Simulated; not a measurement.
# Band structure of PtSe₂

A single layer of PtSe₂ with a hexagonal cell, 2.6 Å from its lowest to its highest nuclei, with a = 3.701 Å in the plane. The plot shows bands calculated with the PBEsol functional (a plane-wave cutoff of 420 eV and 8 × 8 × 1 k-points). Zero is the top of the valence band.

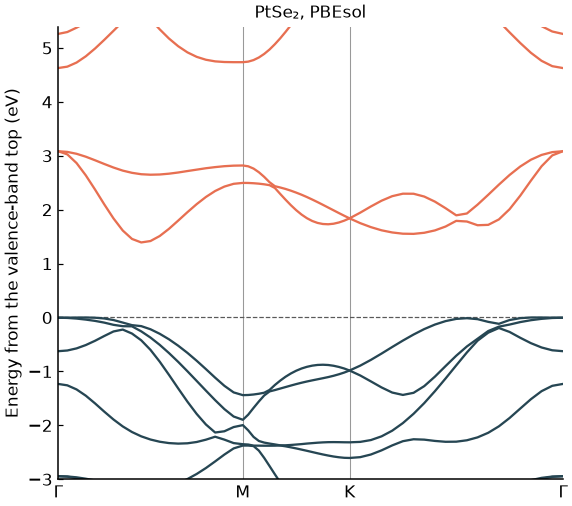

On the lines shown, the highest filled state is between Γ and M (about 15 % of the way from Γ), the lowest empty one between Γ and M (about 45 % of the way from Γ). The gap between them is 1.39 eV and indirect; the smallest vertical gap is 1.55 eV, between Γ and M (about 45 % of the way from Γ). Another maximum, between Γ and K (about 45 % of the way from Γ), lies only 13 meV lower. PBEsol as a rule gives too small a gap, so the measured one is probably larger. Spin–orbit coupling is left out.

Cost of the run (SCF, optical response and bands, PBEsol, PtSe2, 3 atoms, k-mesh 8×8×1, cutoff 420 eV, dense mesh 18×18×1): 19 s of wall time on 8 threads of Arm Neoverse V2, shared host.
